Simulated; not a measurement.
# Phonon dispersion of Li

Li, hexagonal, space group P6₃/mmc (No. 194), a = 3.060 Å and c = 4.990 Å. Frequencies computed with PBEsol from force constants that density-functional perturbation theory gave on 6 × 6 × 3 wavevectors, at the computed lattice constants. The density of states beside it is slightly smoothed.

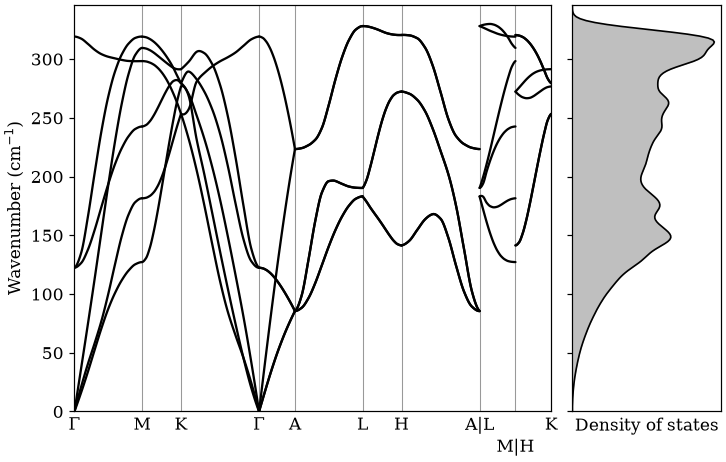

The primitive cell holds two atoms, which makes six branches: three acoustic ones and three optical ones. The highest frequency on these lines is 330 cm⁻¹, between L and M, about 30 % of the way from L. The density of states peaks near 315 cm⁻¹; half of all modes lie below 226 cm⁻¹. Next to Γ, towards M, the slopes of the three acoustic branches are 2.6, 3.4 and 5.9 km/s; these are the speeds of sound in that direction. The zero-point energy comes to 40.8 meV per atom.

This is not the usual form of Li, which has the space group Im3̄m.

The run (DFPT phonons and electron-phonon coupling, PBEsol, Li, 2 atoms, k-mesh 12×12×9, cutoff 420 eV, q-mesh 6×6×3, dense mesh 24×24×12) took 6.8 min on 4 threads of Intel Xeon Platinum 8375C at 2.90GHz (Ice Lake), shared host.
